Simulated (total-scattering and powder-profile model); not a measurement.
# Preferred orientation in the powder pattern of Mo₂As₃

Mo₂As₃, monoclinic, space group C2/m (No. 12); a = 13.398 Å, b = 3.277 Å, c = 9.662 Å and β = 124.7° (computed by DFT). The lines were simulated for Cu Kα₁ radiation, once for crystallites that point in all directions alike and once for a sample with a preferred orientation. Lines that stand closer than their width are drawn as one, and each pattern is scaled to its own strongest.

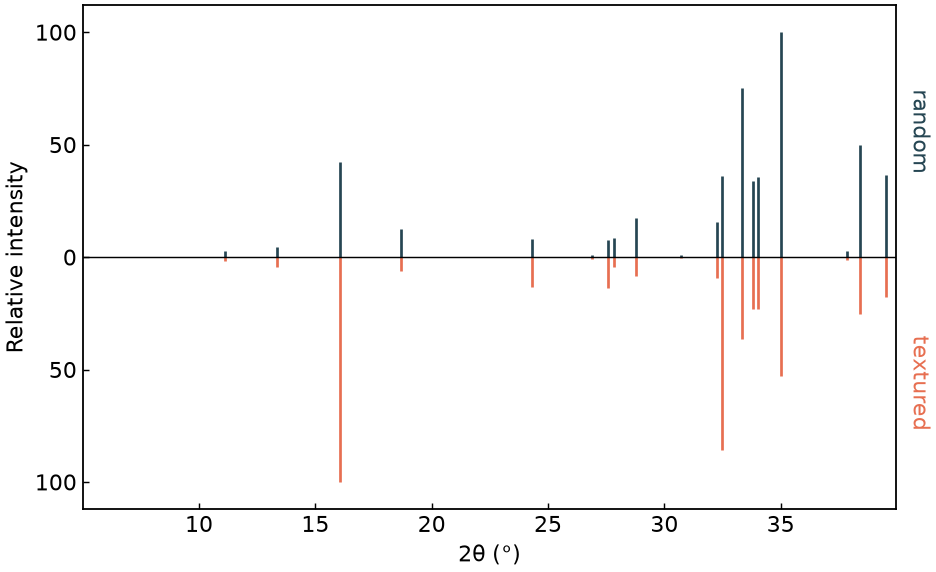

(200) at 16.1° changes most, from 42 % to 100 % of the strongest peak. The texture follows the March–Dollase function with parameter 0.7, under 1: crystallites lie mostly with (100) planes parallel to the sample's surface, as plates do, and reflections of planes near to them gain. All lines stay in place. Only the intensities mislead, for instance when they are used to find atomic positions or phase fractions. The run says nothing on whether this crystal structure is the stable one.
